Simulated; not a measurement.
**C₇H₁₀F₂OTi: a spread of methods and bases**

How do the results and run time of C₇H₁₀F₂OTi respond when the settings are drawn wide?

Method: the settings change from run to run; program: unnamed code, Gaussian basis.

### 1 The molecule

The geometry comes from an earlier relaxation with PBE0-D4 in a triple-zeta def2 set; it is a stationary point, not always the lowest conformer.

SMILES `CC[C@@]12[C@H]3[C@H]4[C@H]5[C@@H]1[Ti]4532([OH])([F])[F]`, 21 atoms, charge 0, spin multiplicity 1.

Atoms are counted from 1 here; the program's logs count them from 0.

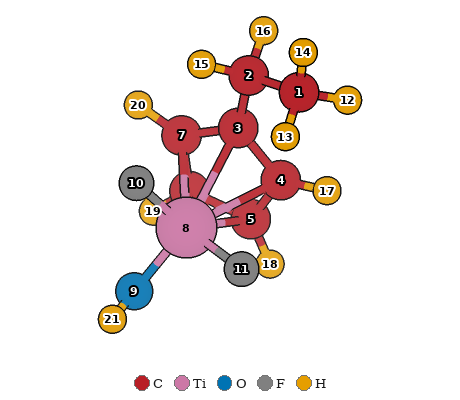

The geometry (carbon red, titanium pink, oxygen blue, fluorine grey, hydrogen amber); atoms are numbered from 1 in the order of the file.

### 2 rPW86-PBE/def2-mTZVPP

Options: atoms shaken by 0.08 Å, a grid of angular degree 23, D3(BJ) dispersion.

The input, in.yaml:

```yaml
crystal:
  periodic: [false, false, false]
  atoms:
    - {symbol: C, position_ang: [0.048104, 2.084511, -1.715625]}
    - {symbol: C, position_ang: [-0.110312, 2.019428, -0.332127]}
    - {symbol: C, position_ang: [-0.507541, 0.551533, 0.226481]}
    - {symbol: C, position_ang: [-1.249777, -0.303791, -0.588258]}
    - {symbol: C, position_ang: [-1.273360, -1.449481, 0.420184]}
    - {symbol: C, position_ang: [-0.911123, -1.213673, 1.712469]}
    - {symbol: C, position_ang: [-0.324431, 0.122549, 1.527344]}
    - {symbol: Ti, position_ang: [1.021854, -1.061306, 0.197944]}
    - {symbol: O, position_ang: [1.404588, -2.831141, 1.095368]}
    - {symbol: F, position_ang: [2.202953, -0.005387, 0.516532]}
    - {symbol: F, position_ang: [1.300094, -1.552540, -1.521990]}
    - {symbol: H, position_ang: [-0.943382, 1.764040, -2.273821]}
    - {symbol: H, position_ang: [0.645017, 1.349994, -2.030710]}
    - {symbol: H, position_ang: [0.355532, 3.045077, -2.113188]}
    - {symbol: H, position_ang: [0.825350, 2.208504, 0.316572]}
    - {symbol: H, position_ang: [-0.929043, 2.670523, 0.016889]}
    - {symbol: H, position_ang: [-1.300062, -0.419816, -1.418724]}
    - {symbol: H, position_ang: [-1.687599, -2.440566, 0.116775]}
    - {symbol: H, position_ang: [-0.933657, -1.691855, 2.481141]}
    - {symbol: H, position_ang: [0.093417, 0.768632, 2.367916]}
    - {symbol: H, position_ang: [2.322315, -3.000001, 0.978564]}
basis:
  gaussian: {orbitals: def2-mTZVPP, final_grid: {core_spheres: 8, valence_spheres: 7, degree: 23}}
hamiltonian: {xc: {name: rPW86-PBE}, dispersion: d3bj}
output: {forces: true}
```

Started as:

```
$ dft run in.yaml --threads 4 --pin off --events-out ev --progress --plain --max-ram 66560MiB --backend cuda --devices 0, --max-vram 37GiB
```

What it wrote, cut to the lines that bear on the results:

```text
Functional definition: rPW86-PBE
  name "rPW86-PBE"
  cite "Murray, Lee & Langreth, J. Chem. Theory Comput. 5, 2754 (2009) doi:10.1021/ct900365q"
  cite "Perdew, Burke & Ernzerhof, Phys. Rev. Lett. 77, 3865 (1996) doi:10.1103/PhysRevLett.77.3865"
  parent pbe
[...]
2665 factors; their error is unknown
[...]
mean field -38069.12615248 eV, -1399.0145819230 hartree, gradient 1.1e-5 eV, S^2 0.000000; 0 other end points of the search recorded, 0 dependent functions left out
[...]
reference -38069.12629765 eV, -1399.0145872582 hartree; 50, 50 occupied and 238, 238 virtual orbitals, 2665 factors
Total energy: -38069.79202046 eV, -1399.0390521199 hartree
Atom 0 at     0.048104     2.084511    -1.715625 Å, force    -3.564456     1.349049    -3.781562 eV/Å
Atom 1 at    -0.110312     2.019428    -0.332127 Å, force     0.034855    -1.456151     6.562848 eV/Å
Atom 2 at    -0.507541     0.551533     0.226481 Å, force    -0.599183     5.223879    -2.447445 eV/Å
Atom 3 at    -1.249777    -0.303791    -0.588258 Å, force     2.809483    -1.441841    21.469590 eV/Å
Atom 4 at    -1.273360    -1.449481     0.420184 Å, force    -3.742462    -3.023791    -3.811117 eV/Å
Atom 5 at    -0.911123    -1.213673     1.712469 Å, force     1.695488     8.848120    -9.343361 eV/Å
Atom 6 at    -0.324431     0.122549     1.527344 Å, force    -0.182581     0.684302     3.867945 eV/Å
Atom 7 at     1.021854    -1.061306     0.197944 Å, force    -4.177880    -7.671792    -0.799002 eV/Å
Atom 8 at     1.404588    -2.831141     1.095368 Å, force    -2.086405     2.187295    -0.353838 eV/Å
Atom 9 at     2.202953    -0.005387     0.516532 Å, force     5.864257     4.762220     1.436264 eV/Å
Atom 10 at     1.300094    -1.552540    -1.521990 Å, force     0.004376     0.214781    -0.524270 eV/Å
Atom 11 at    -0.943382     1.764040    -2.273821 Å, force     1.299873     0.944791     0.907751 eV/Å
Atom 12 at     0.645017     1.349994    -2.030710 Å, force     3.124291    -2.763312    -1.602433 eV/Å
Atom 13 at     0.355532     3.045077    -2.113188 Å, force     0.099110     0.308776    -0.121817 eV/Å
Atom 14 at     0.825350     2.208504     0.316572 Å, force    -1.029959     0.457776    -1.138369 eV/Å
Atom 15 at    -0.929043     2.670523     0.016889 Å, force     0.285293     0.104448     0.257385 eV/Å
Atom 16 at    -1.300062    -0.419816    -1.418724 Å, force    -1.434877    -2.086877   -17.949186 eV/Å
Atom 17 at    -1.687599    -2.440566     0.116775 Å, force     0.275617     0.621110     0.116670 eV/Å
Atom 18 at    -0.933657    -1.691855     2.481141 Å, force    -0.144073    -5.962710     8.717264 eV/Å
Atom 19 at     0.093417     0.768632     2.367916 Å, force    -0.375584    -0.842540    -1.256132 eV/Å
Atom 20 at     2.322315    -3.000001     0.978564 Å, force     1.844815    -0.457533    -0.207183 eV/Å
Dipole moment:    -0.202290     0.457454     0.167533 e Å
```

It took 3.4 s on 1 × H100 (card shared with other runs) with 4 threads of AMD EPYC 7R13, shared host; peak host memory 0.86 GiB.

Largest force 21.701 eV/Å, dipole 2.53 D.

### 3 B97/ANO-RCC-VTZP

Options: unrestricted orbitals.

The input, in.yaml:

```yaml
crystal:
  periodic: [false, false, false]
  atoms:
    - {symbol: C, position_ang: [0.067427, 2.036291, -1.746346]}
    - {symbol: C, position_ang: [-0.156386, 1.960439, -0.245588]}
    - {symbol: C, position_ang: [-0.572545, 0.612743, 0.250554]}
    - {symbol: C, position_ang: [-1.147511, -0.440223, -0.495906]}
    - {symbol: C, position_ang: [-1.347867, -1.544787, 0.361164]}
    - {symbol: C, position_ang: [-0.904843, -1.180008, 1.647879]}
    - {symbol: C, position_ang: [-0.419271, 0.139011, 1.577311]}
    - {symbol: Ti, position_ang: [0.969804, -1.192206, 0.207292]}
    - {symbol: O, position_ang: [1.378489, -2.713065, 1.118020]}
    - {symbol: F, position_ang: [2.291323, -0.044954, 0.551660]}
    - {symbol: F, position_ang: [1.252487, -1.581524, -1.507893]}
    - {symbol: H, position_ang: [-0.847810, 1.816126, -2.300631]}
    - {symbol: H, position_ang: [0.834455, 1.328815, -2.069971]}
    - {symbol: H, position_ang: [0.391959, 3.037682, -2.033877]}
    - {symbol: H, position_ang: [0.754238, 2.257572, 0.282578]}
    - {symbol: H, position_ang: [-0.926204, 2.684061, 0.048227]}
    - {symbol: H, position_ang: [-1.336864, -0.430540, -1.558462]}
    - {symbol: H, position_ang: [-1.720459, -2.515705, 0.069473]}
    - {symbol: H, position_ang: [-0.862902, -1.827996, 2.509570]}
    - {symbol: H, position_ang: [0.051955, 0.686123, 2.381488]}
    - {symbol: H, position_ang: [2.250525, -3.087845, 0.953449]}
basis:
  gaussian: {orbitals: ANO-RCC-VTZP}
magnetization: {spin_polarized: true, initial_magnetization: 0}
hamiltonian: {xc: {name: B97}}
output: {forces: true}
```

The command is unchanged.

What it wrote, cut to the lines that bear on the results:

```text
Functional definition: B97
  name "B97"
  cite "Becke, J. Chem. Phys. 107, 8554 (1997) doi:10.1063/1.475007"
[...]
      + integral(e_c_pw_opposite_spin*poly(b97_u_opposite, cos0, cos1, cos2))
3274 factors; their error is unknown
[...]
mean field -38151.60765072 eV, -1402.0457210754 hartree, gradient 1.8e-5 eV, S^2 0.000000; 0 other end points of the search recorded, 0 dependent functions left out
[...]
reference -38151.60771056 eV, -1402.0457232746 hartree; 50, 50 occupied and 449, 449 virtual orbitals, 3274 factors
Total energy: -38151.60771056 eV, -1402.0457232746 hartree
Relativity: scalar
Atom 0 at     0.067427     2.036291    -1.746346 Å, force     0.057029     0.064464    -0.308235 eV/Å
Atom 1 at    -0.156386     1.960439    -0.245588 Å, force     0.026229     0.245538     0.188645 eV/Å
[...]
Atom 11 at    -0.847810     1.816126    -2.300631 Å, force    -0.008783     0.009020    -0.022893 eV/Å
Atom 12 at     0.834455     1.328815    -2.069971 Å, force     0.010182     0.012330    -0.023508 eV/Å
Atom 13 at     0.391959     3.037682    -2.033877 Å, force     0.006371     0.018603    -0.014719 eV/Å
Atom 14 at     0.754238     2.257572     0.282578 Å, force     0.004635     0.027537     0.001768 eV/Å
Atom 15 at    -0.926204     2.684061     0.048227 Å, force    -0.010280     0.026756     0.003841 eV/Å
Atom 16 at    -1.336864    -0.430540    -1.558462 Å, force    -0.016720    -0.008073     0.025124 eV/Å
Atom 17 at    -1.720459    -2.515705     0.069473 Å, force    -0.011995     0.012890     0.005546 eV/Å
Atom 18 at    -0.862902    -1.827996     2.509570 Å, force    -0.014906     0.012994    -0.005931 eV/Å
Atom 19 at     0.051955     0.686123     2.381488 Å, force    -0.018360    -0.005166     0.000607 eV/Å
Atom 20 at     2.250525    -3.087845     0.953449 Å, force     0.007763    -0.020221     0.009617 eV/Å
Dipole moment:    -0.378094     0.151440     0.149041 e Å
```

Run time: 22 s. Hardware: 1 × H100 (card shared with other runs) with 4 threads of AMD EPYC 7R13, shared host; peak host memory 2.4 GiB.

Largest force 0.407 eV/Å, dipole 2.08 D, ⟨S²⟩ 0.000.

### 4 rPW86-PBE/x2c-TZVPPall

Set apart from the defaults: charge -1, multiplicity 2, atoms shaken by 0.03 Å, D4 dispersion.

The input, in.yaml:

```yaml
crystal:
  periodic: [false, false, false]
  atoms:
    - {symbol: C, position_ang: [0.103068, 2.041162, -1.751614]}
    - {symbol: C, position_ang: [-0.114157, 1.981749, -0.235337]}
    - {symbol: C, position_ang: [-0.578004, 0.566305, 0.313777]}
    - {symbol: C, position_ang: [-1.138203, -0.404262, -0.559478]}
    - {symbol: C, position_ang: [-1.324350, -1.580019, 0.312401]}
    - {symbol: C, position_ang: [-0.911173, -1.162116, 1.652569]}
    - {symbol: C, position_ang: [-0.455470, 0.119594, 1.546607]}
    - {symbol: Ti, position_ang: [1.024120, -1.189339, 0.243318]}
    - {symbol: O, position_ang: [1.359841, -2.728319, 1.118849]}
    - {symbol: F, position_ang: [2.331974, -0.047056, 0.516364]}
    - {symbol: F, position_ang: [1.281280, -1.595736, -1.532990]}
    - {symbol: H, position_ang: [-0.838563, 1.830475, -2.311976]}
    - {symbol: H, position_ang: [0.882582, 1.379796, -2.026888]}
    - {symbol: H, position_ang: [0.379445, 3.055069, -2.071160]}
    - {symbol: H, position_ang: [0.740540, 2.276143, 0.268633]}
    - {symbol: H, position_ang: [-0.951473, 2.669931, -0.015385]}
    - {symbol: H, position_ang: [-1.373997, -0.426094, -1.560174]}
    - {symbol: H, position_ang: [-1.712098, -2.543983, 0.042508]}
    - {symbol: H, position_ang: [-0.905401, -1.875632, 2.504998]}
    - {symbol: H, position_ang: [0.051709, 0.719246, 2.415920]}
    - {symbol: H, position_ang: [2.264436, -3.125238, 0.966228]}
basis:
  gaussian: {orbitals: x2c-TZVPPall}
total_charge: -1
magnetization: {spin_polarized: true, initial_magnetization: 1}
hamiltonian: {xc: {name: rPW86-PBE}, dispersion: d4}
```

Launched as before.

What it wrote:

```text
Functional definition: rPW86-PBE
  name "rPW86-PBE"
  cite "Murray, Lee & Langreth, J. Chem. Theory Comput. 5, 2754 (2009) doi:10.1021/ct900365q"
  cite "Perdew, Burke & Ernzerhof, Phys. Rev. Lett. 77, 3865 (1996) doi:10.1103/PhysRevLett.77.3865"
  parent pbe
  exchange = rpw86_x
  correlation = pbe_c
2746 factors; their error is unknown
mean field evaluation 1: about -38171.5211 eV, gradient 8.3e1 eV
mean field evaluation 2: about -37428.8775 eV, gradient 4.3e2 eV
mean field evaluation 4: about -38129.9961 eV, gradient 1.6e2 eV
mean field evaluation 8: about -38203.4797 eV, gradient 2.8e0 eV
mean field evaluation 16: about -38203.4565 eV, gradient 2.3e-5 eV
mean field evaluation 32: about -38203.4173 eV, gradient 1.6e-1 eV
mean field evaluation 64: about -38203.4059 eV, gradient 6.5e-1 eV
mean field -38203.45645204 eV, -1403.9511293797 hartree, gradient 8.0e-6 eV, S^2 0.751934; 10 other end points of the search recorded, 0 dependent functions left out
reference -38203.45664161 eV, -1403.9511363463 hartree; 51, 50 occupied and 463, 464 virtual orbitals, 2746 factors
Total energy: -38204.18846597 eV, -1403.9780303955 hartree
Relativity: scalar
```

Wall time 23 s (1 × H100 (card shared with other runs) with 4 threads of AMD EPYC 7R13, shared host); peak host memory 1.6 GiB.

⟨S²⟩ 0.752.

(Part 1 of 2 ends here.)
